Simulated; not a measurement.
# Travelling and decaying states in SnClF

SnClF (space group P4/nmm, No. 129), a = 4.055 Å and c = 7.364 Å. The states were computed for this cell by PBE. Shown are waves along the normal of the (100) plane, without any component across it: on the right those that travel, on the left how fast the others decay. Energies count from the highest filled level.

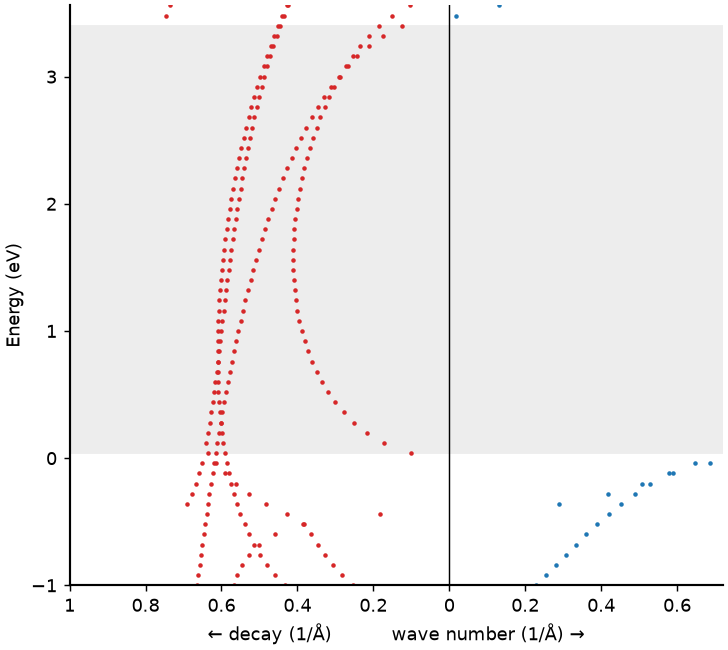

In the shaded range no wave travels along this direction; there every state dies off. The slowest one falls off by a factor e over 2.4 Å where it decays the fastest, 1.5 eV above the lower edge of that range. The chance to tunnel goes with the square of the amplitude: a layer 2.0 nm thick passes of the order of exp(−2 × 0.41 × 20) = 7 × 10⁻⁸ of the waves at that energy. PBE makes the gap too small as a rule, and with it the decay. The structure is taken as given: this run doesn't tell whether it is the form that the compound takes at room conditions.

Cost of the run (SCF and transmission, PBE, SnClF, 6 atoms, k-mesh 6×3×6, cutoff 420 eV): 3 min of wall time on 2 threads of Arm Neoverse N1, shared host.
